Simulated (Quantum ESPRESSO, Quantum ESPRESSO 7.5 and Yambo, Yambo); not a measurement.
# CaS (Oldhamite): G0W0 with Yambo, start to end

Aim: the G0W0 gap of CaS (Oldhamite) on PBE, step by step.

Calculated with Quantum ESPRESSO 7.5 and Yambo 5.3.0; PBE and many-body steps on it, plane waves.

The database entry behind the starting cell differs from later determinations by our own check (0.1 to 0.3 % short, probably kX units), so it need not match the best structure at ambient conditions.

### Step 1. The structure

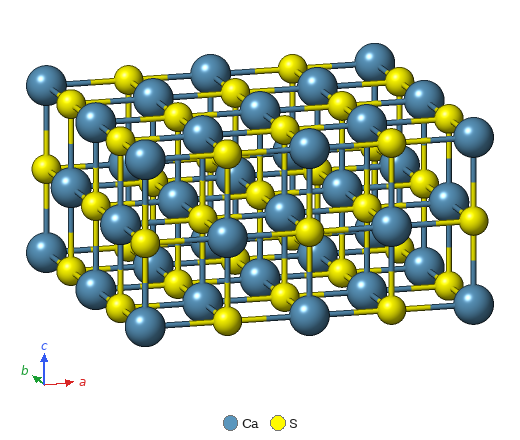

The cell as given, slightly off an axis (calcium blue, sulfur yellow). 2×2×1 cells are drawn. This picture shows the conventional cell, with its axes. Some periodic images of atoms are drawn too.

The cell and positions come from the Crystallography Open Database and are kept as given unless a step says otherwise.

### Step 2. Ground state

This step: Quantum ESPRESSO 7.5; DFT, PBE, plane waves, norm-conserving pseudopotentials.

The ground-state density comes first.

Input file pw.in:

```
&control
  calculation = 'scf'
  prefix = 'x'
  outdir = 'o'
  pseudo_dir = 'pseudo'
/
&system
  ibrav = 0
  nat = 2
  ntyp = 2
  ecutwfc = 56.0
  nbnd = 13
  force_symmorphic = .true.
/
&electrons
  conv_thr = 1e-10
  electron_maxstep = 80
  mixing_beta = 0.5
/
ATOMIC_SPECIES
  Ca 40.078 Ca.upf
  S 32.06 S.upf
CELL_PARAMETERS angstrom
  -0.0000000000 2.8430000000 2.8430000000
  2.8430000000 -0.0000000000 2.8430000000
  2.8430000000 2.8430000000 -0.0000000000
ATOMIC_POSITIONS crystal
  Ca 0.0000000000 0.0000000000 0.0000000000
  S 0.5000000000 0.5000000000 0.5000000000
K_POINTS automatic
  6 6 6 0 0 0
```

Started as:

```sh
$ OMP_NUM_THREADS=1 mpirun -n 4 pw.x -nk 4 -in pw.in > pw.out
```

Log:

```text
Program PWSCF v.7.5 starts

     This program is part of the open-source Quantum ESPRESSO suite
     for quantum simulation of materials; please cite
         "P. Giannozzi et al., J. Phys.:Condens. Matter 21 395502 (2009);
         "P. Giannozzi et al., J. Phys.:Condens. Matter 29 465901 (2017);
         "P. Giannozzi et al., J. Chem. Phys. 152 154105 (2020);
     in publications or presentations arising from this work. More details at
     Message from routine setup:
     using ibrav=0 with symmetry is DISCOURAGED, use correct ibrav instead

     G-vector sticks info

     bravais-lattice index     =            0
     lattice parameter (alat)  =       7.5979  a.u.
     unit-cell volume          =     310.1396 (a.u.)^3
     number of atoms/cell      =            2
     number of atomic types    =            2
     number of electrons       =        16.00
     number of Kohn-Sham states=           13
     kinetic-energy cutoff     =      56.0000  Ry
     charge density cutoff     =     224.0000  Ry
     scf convergence threshold =      1.0E-10
     mixing beta               =       0.5000
     number of iterations used =            8  plain     mixing
     Exchange-correlation= PBE
                           (   1   4   3   4   0   0   0)

     celldm(1)=   7.597850  celldm(2)=   0.000000  celldm(3)=   0.000000
     celldm(4)=   0.000000  celldm(5)=   0.000000  celldm(6)=   0.000000

     crystal axes: (cart. coord. in units of alat)
               a(1) = (  -0.000000   0.707107   0.707107 )
               a(2) = (   0.707107  -0.000000   0.707107 )
               a(3) = (   0.707107   0.707107  -0.000000 )

     reciprocal axes: (cart. coord. in units 2 pi/alat)
               b(1) = ( -0.707107  0.707107  0.707107 )
               b(2) = (  0.707107 -0.707107  0.707107 )
               b(3) = (  0.707107  0.707107 -0.707107 )
     Pseudo is Norm-conserving + core correction, Zval = 10.0
     Generated using ONCVPSP code by D. R. Hamann
     Using radial grid of 1766 points,  6 beta functions with:
     Pseudo is Norm-conserving + core correction, Zval =  6.0
     Generated using ONCVPSP code by D. R. Hamann
     Using radial grid of 1146 points,  6 beta functions with:
     Ca               10.00    40.07800     Ca( 1.00)
     S                 6.00    32.06000     S ( 1.00)

     48 Sym. Ops., with inversion, found

   Cartesian axes

     site n.     atom                  positions (alat units)
         1        Ca     tau(   1) = (   0.0000000   0.0000000   0.0000000  )
         2        S      tau(   2) = (   0.7071068   0.7071068   0.7071068  )

     number of k points=    16
                       cart. coord. in units 2pi/alat
        k(    1) = (   0.0000000   0.0000000   0.0000000), wk =   0.0092593
        k(    2) = (   0.1178511   0.1178511  -0.1178511), wk =   0.0740741
        k(    3) = (   0.2357023   0.2357023  -0.2357023), wk =   0.0740741
        k(    4) = (  -0.3535534  -0.3535534   0.3535534), wk =   0.0370370
        k(    5) = (   0.2357023   0.0000000  -0.0000000), wk =   0.0555556
        k(    6) = (   0.3535534   0.1178511  -0.1178511), wk =   0.2222222
        k(    7) = (  -0.2357023  -0.4714045   0.4714045), wk =   0.2222222
        k(    8) = (  -0.1178511  -0.3535534   0.3535534), wk =   0.2222222
        k(    9) = (   0.0000000  -0.2357023   0.2357023), wk =   0.1111111
        k(   10) = (   0.4714045   0.0000000  -0.0000000), wk =   0.0555556
     [... 4 further rows ...]
        k(   15) = (  -0.1178511  -0.3535534   0.5892557), wk =   0.2222222
        k(   16) = (  -0.7071068   0.2357023   0.0000000), wk =   0.1111111

     Dense  grid:    17477 G-vectors     FFT dimensions: (  40,  40,  40)

     Initial potential from superposition of free atoms

     starting charge      15.9950, renormalised to      16.0000
     Starting wfcs are    9 randomized atomic wfcs +    4 random wfcs

     per-process dynamical memory:    17.7 Mb

     Self-consistent Calculation

     iteration #  1     ecut=    56.00 Ry     beta= 0.50

     Threshold (ethr) on eigenvalues was too large:
     Diagonalizing with lowered threshold

     total energy              =     -99.79978932 Ry
     estimated scf accuracy    <       0.07258616 Ry

     iteration #  2     ecut=    56.00 Ry     beta= 0.50

     total energy              =     -99.81481625 Ry
     estimated scf accuracy    <       0.00497535 Ry

     iteration #  3     ecut=    56.00 Ry     beta= 0.50

     total energy              =     -99.81598945 Ry
     estimated scf accuracy    <       0.00104418 Ry

     iteration #  4     ecut=    56.00 Ry     beta= 0.50

     total energy              =     -99.81605681 Ry
     estimated scf accuracy    <       0.00005535 Ry

     iteration #  5     ecut=    56.00 Ry     beta= 0.50

     total energy              =     -99.81607126 Ry
     estimated scf accuracy    <       0.00000612 Ry

     iteration #  6     ecut=    56.00 Ry     beta= 0.50

     total energy              =     -99.81607102 Ry
     estimated scf accuracy    <       0.00001055 Ry

     iteration #  7     ecut=    56.00 Ry     beta= 0.50

     total energy              =     -99.81607414 Ry
     estimated scf accuracy    <       0.00000083 Ry

     iteration #  8     ecut=    56.00 Ry     beta= 0.50

     total energy              =     -99.81607424 Ry
     estimated scf accuracy    <       0.00000005 Ry

     iteration #  9     ecut=    56.00 Ry     beta= 0.50

     total energy              =     -99.81607425 Ry
     estimated scf accuracy    <          1.2E-09 Ry

     iteration # 10     ecut=    56.00 Ry     beta= 0.50

     total energy              =     -99.81607425 Ry
     estimated scf accuracy    <          4.7E-10 Ry

     iteration # 11     ecut=    56.00 Ry     beta= 0.50

     End of self-consistent calculation

          k = 0.0000 0.0000 0.0000 (  2133 PWs)   bands (ev):

   -33.1249 -14.0988 -14.0988 -14.0988  -5.2458   6.0893   6.0893   6.0893
    10.2521  10.2521  10.2521  10.2720  10.8440

          k = 0.1179 0.1179-0.1179 (  2181 PWs)   bands (ev):

   -33.1226 -14.1423 -14.1022 -14.1022  -5.0593   5.0445   5.7210   5.7210
    10.2673  10.6413  10.6413  11.4965  11.5458

          k = 0.2357 0.2357-0.2357 (  2181 PWs)   bands (ev):

   -33.1168 -14.2267 -14.1088 -14.1088  -4.6546   3.5943   5.1591   5.1591
    10.6312  11.5725  11.5725  12.7799  13.0616

          k =-0.3536-0.3536 0.3536 (  2186 PWs)   bands (ev):

     [... further k-points ...]

     highest occupied, lowest unoccupied level (ev):     6.0893    8.4427

!    total energy              =     -99.81607425 Ry
     estimated scf accuracy    <          7.9E-11 Ry

     The total energy is the sum of the following terms:
     one-electron contribution =     -27.27861282 Ry
     hartree contribution      =      18.83742880 Ry
     xc contribution           =     -21.17382928 Ry
     ewald contribution        =     -70.20106095 Ry

     convergence has been achieved in  11 iterations

     XML data file, charge density, pseudopotentials, collected wavefunctions

=------------------------------------------------------------------------------=
   JOB DONE.
=------------------------------------------------------------------------------=
```

Wall time 3.4 s (4 MPI ranks of Arm Neoverse V2, shared host); peak memory 0.21 GiB; 13 s of CPU time.

This step gave:

* total energy: -1358.0669 eV
* gap: 2.353 eV
* k of the valence top: 0, 0, 0
* k of the conduction bottom: 0, -0.5, -0.5
* least direct gap: 3.162 eV

The gap is indirect, with the least direct gap 0.81 eV higher.

### Step 3. Bands along the symmetry lines

The cheap functional maps the bands first; the places of the edges decide which points the dearer methods must see.

Input file pw.in:

```
&control
  calculation = 'bands'
  prefix = 'x'
  outdir = 'o'
  pseudo_dir = 'pseudo'
/
&system
  ibrav = 0
  nat = 2
  ntyp = 2
  ecutwfc = 56.0
  nbnd = 14
  force_symmorphic = .true.
/
&electrons
  conv_thr = 1e-9
  electron_maxstep = 80
  diago_full_acc = .true.
  diago_thr_init = 5e-6
/
ATOMIC_SPECIES
  Ca 40.078 Ca.upf
  S 32.06 S.upf
CELL_PARAMETERS angstrom
  -0.0000000000 2.8430000000 2.8430000000
  2.8430000000 -0.0000000000 2.8430000000
  2.8430000000 2.8430000000 -0.0000000000
ATOMIC_POSITIONS crystal
  Ca 0.0000000000 0.0000000000 0.0000000000
  S 0.5000000000 0.5000000000 0.5000000000
K_POINTS crystal
  50
  0.00000000 0.00000000 0.00000000 1
  0.06250000 0.00000000 0.06250000 1
  0.12500000 0.00000000 0.12500000 1
  0.18750000 0.00000000 0.18750000 1
  0.25000000 0.00000000 0.25000000 1
  0.31250000 0.00000000 0.31250000 1
  0.37500000 0.00000000 0.37500000 1
  0.43750000 0.00000000 0.43750000 1
  0.50000000 0.00000000 0.50000000 1
  0.51562500 0.03125000 0.51562500 1
  0.53125000 0.06250000 0.53125000 1
  0.54687500 0.09375000 0.54687500 1
  0.56250000 0.12500000 0.56250000 1
  0.57812500 0.15625000 0.57812500 1
  0.59375000 0.18750000 0.59375000 1
  0.60937500 0.21875000 0.60937500 1
  0.62500000 0.25000000 0.62500000 1
  0.37500000 0.37500000 0.75000000 1
  0.32812500 0.32812500 0.65625000 1
  0.28125000 0.28125000 0.56250000 1
  0.23437500 0.23437500 0.46875000 1
  0.18750000 0.18750000 0.37500000 1
  0.14062500 0.14062500 0.28125000 1
  0.09375000 0.09375000 0.18750000 1
  0.04687500 0.04687500 0.09375000 1
  0.00000000 0.00000000 0.00000000 1
  0.06250000 0.06250000 0.06250000 1
  0.12500000 0.12500000 0.12500000 1
  0.18750000 0.18750000 0.18750000 1
  0.25000000 0.25000000 0.25000000 1
  0.31250000 0.31250000 0.31250000 1
  0.37500000 0.37500000 0.37500000 1
  0.43750000 0.43750000 0.43750000 1
  0.50000000 0.50000000 0.50000000 1
  0.50000000 0.46875000 0.53125000 1
  0.50000000 0.43750000 0.56250000 1
  0.50000000 0.40625000 0.59375000 1
  0.50000000 0.37500000 0.62500000 1
  0.50000000 0.34375000 0.65625000 1
  0.50000000 0.31250000 0.68750000 1
  0.50000000 0.28125000 0.71875000 1
  0.50000000 0.25000000 0.75000000 1
  0.50000000 0.21875000 0.71875000 1
  0.50000000 0.18750000 0.68750000 1
  0.50000000 0.15625000 0.65625000 1
  0.50000000 0.12500000 0.62500000 1
  0.50000000 0.09375000 0.59375000 1
  0.50000000 0.06250000 0.56250000 1
  0.50000000 0.03125000 0.53125000 1
  0.50000000 0.00000000 0.50000000 1
```

Log:

```text
[banner, memory and clock lines left out]
Program PWSCF v.7.5 starts

     Atomic positions and unit cell read from directory:
     o/x.save/

     Message from routine setup:
     using ibrav=0 with symmetry is DISCOURAGED, use correct ibrav instead

     G-vector sticks info

     bravais-lattice index     =            0
     lattice parameter (alat)  =       7.5979  a.u.
     unit-cell volume          =     310.1396 (a.u.)^3
     number of atoms/cell      =            2
     number of atomic types    =            2
     number of electrons       =        16.00
     number of Kohn-Sham states=           14
     kinetic-energy cutoff     =      56.0000  Ry
     charge density cutoff     =     224.0000  Ry
     Exchange-correlation= PBE
                           (   1   4   3   4   0   0   0)

     celldm(1)=   7.597850  celldm(2)=   0.000000  celldm(3)=   0.000000
     celldm(4)=   0.000000  celldm(5)=   0.000000  celldm(6)=   0.000000

     crystal axes: (cart. coord. in units of alat)
               a(1) = (  -0.000000   0.707107   0.707107 )
               a(2) = (   0.707107  -0.000000   0.707107 )
               a(3) = (   0.707107   0.707107  -0.000000 )

     reciprocal axes: (cart. coord. in units 2 pi/alat)
               b(1) = ( -0.707107  0.707107  0.707107 )
               b(2) = (  0.707107 -0.707107  0.707107 )
               b(3) = (  0.707107  0.707107 -0.707107 )
     Pseudo is Norm-conserving + core correction, Zval = 10.0
     Generated using ONCVPSP code by D. R. Hamann
     Using radial grid of 1766 points,  6 beta functions with:
     Pseudo is Norm-conserving + core correction, Zval =  6.0
     Generated using ONCVPSP code by D. R. Hamann
     Using radial grid of 1146 points,  6 beta functions with:
     Ca               10.00    40.07800     Ca( 1.00)
     S                 6.00    32.06000     S ( 1.00)

     48 Sym. Ops., with inversion, found

   Cartesian axes

     site n.     atom                  positions (alat units)
         1        Ca     tau(   1) = (   0.0000000   0.0000000   0.0000000  )
         2        S      tau(   2) = (   0.7071068   0.7071068   0.7071068  )

     number of k points=    50
                       cart. coord. in units 2pi/alat
        k(    1) = (   0.0000000   0.0000000   0.0000000), wk =   0.0400000
        k(    2) = (   0.0000000   0.0883883   0.0000000), wk =   0.0400000
        k(    3) = (   0.0000000   0.1767767   0.0000000), wk =   0.0400000
[...]
[... 38 further rows ...]
        k(   49) = (   0.0441942   0.7071068   0.0000000), wk =   0.0400000
        k(   50) = (   0.0000000   0.7071068   0.0000000), wk =   0.0400000

     Dense  grid:    17477 G-vectors     FFT dimensions: (  40,  40,  40)

     The potential is recalculated from file :
     o/x.save/charge-density

     Starting wfcs are    9 randomized atomic wfcs +    5 random wfcs

     Band Structure Calculation

     End of band structure calculation

          k = 0.0000 0.0000 0.0000 (  2133 PWs)   bands (ev):

   -33.1249 -14.0989 -14.0989 -14.0989  -5.2457   6.0894   6.0894   6.0894
    10.2521  10.2521  10.2521  10.2720  10.8440  10.8440

          k = 0.0000 0.0884 0.0000 (  2169 PWs)   bands (ev):

   -33.1249 -14.1054 -14.1008 -14.1008  -5.2091   5.8026   6.0320   6.0320
    10.1525  10.4031  10.4031  10.4581  10.8723  11.1384

          k = 0.0000 0.1768 0.0000 (  2173 PWs)   bands (ev):

   -33.1233 -14.1229 -14.1061 -14.1061  -5.1090   5.1927   5.8886   5.8886
     9.8912  10.7025  10.8148  10.8148  10.9549  12.0719

          k =-0.0000 0.2652 0.0000 (  2193 PWs)   bands (ev):

[...]
k = 0.0000 0.4419-0.0000 (  2185 PWs)   bands (ev):

[...]
k =-0.0000 0.5303 0.0000 (  2193 PWs)   bands (ev):

[...]
k = 0.0000 0.6187-0.0000 (  2200 PWs)   bands (ev):

[...]
k = 0.4640 0.4640-0.0000 (  2193 PWs)   bands (ev):

[...]
k = 0.3315 0.3315-0.0000 (  2197 PWs)   bands (ev):

[...]
k = 0.3094 0.7071-0.0000 (  2200 PWs)   bands (ev):

[...]
k = 0.2210 0.7071-0.0000 (  2196 PWs)   bands (ev):

[...]
k = 0.1768 0.7071-0.0000 (  2206 PWs)   bands (ev):

[...]
k = 0.0442 0.7071 0.0000 (  2208 PWs)   bands (ev):

   -33.1107 -14.2222 -14.1489 -14.1486  -4.6140   3.8124   5.2477   5.2490
     8.5005  11.7209  12.1888  12.8564  12.8687  12.8830

          k = 0.0000 0.7071 0.0000 (  2200 PWs)   bands (ev):

   -33.1107 -14.2229 -14.1482 -14.1482  -4.6184   3.8048   5.2803   5.2803
     8.4427  11.6895  12.1351  12.8757  12.8827  12.8827

     XML data file, pseudopotentials, collected wavefunctions
```

Elapsed: 3.6 s, on 4 MPI ranks; peak memory 0.19 GiB; 14 s of CPU time.

Numbers from this step:

```
gap                        : 2.353 eV
k of the valence top       : 0, 0, 0
k of the conduction bottom : 0.5, 0, 0.5
least direct gap           : 3.162 eV
```

The gap is 2.353 eV, as in the run before at this level.

The electronic bands at the labelled points (eV, zero at the top of the highest filled band; v1 is the highest filled band, c1 the lowest empty one):

```csv
point,v4,v3,v2,v1,c1,c2,c3,c4
Γ,-11.34,0.00,0.00,0.00,4.16,4.16,4.16,4.18
X,-10.71,-2.28,-0.81,-0.81,2.35,5.60,6.05,6.79
U,-10.61,-2.04,-1.87,-1.02,3.68,6.31,6.43,6.44
jump to K,-10.61,-2.04,-1.87,-1.02,3.68,6.31,6.43,6.44
Γ,-11.34,0.00,0.00,0.00,4.16,4.16,4.16,4.18
L,-10.52,-3.10,-1.16,-1.16,5.23,6.07,6.20,6.20
W,-10.59,-1.79,-1.79,-1.55,4.83,4.83,6.01,6.43
X,-10.71,-2.28,-0.81,-0.81,2.35,5.60,6.05,6.79
```

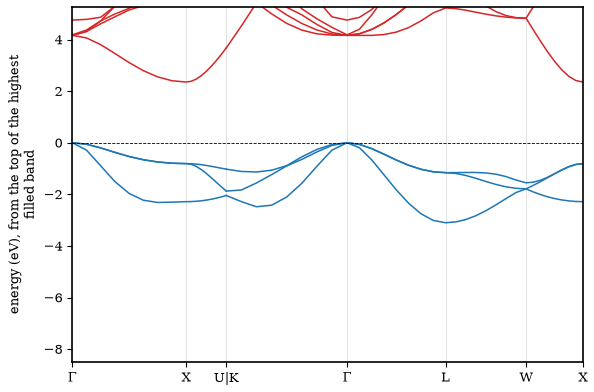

Electronic bands along the path; lines of filled and empty bands in two colours.

[end of part 1 of 3]

[Paths, hosts, dates, memory and timing lines, banners, echoed tables and standing remarks are left out of the program output.]

[Logs are printed without paths, hosts, clocks, repeated set-up lines and the standing remarks that a program may print on its own settings, such as how far it seeks lower states.]

[Runs of the session that timed out or met a known fault of the program may be left out.]

[Hosts, paths, dates, database ids (printed as entryN), source tags and the programs' standing remarks are cut or masked in the printed files.]
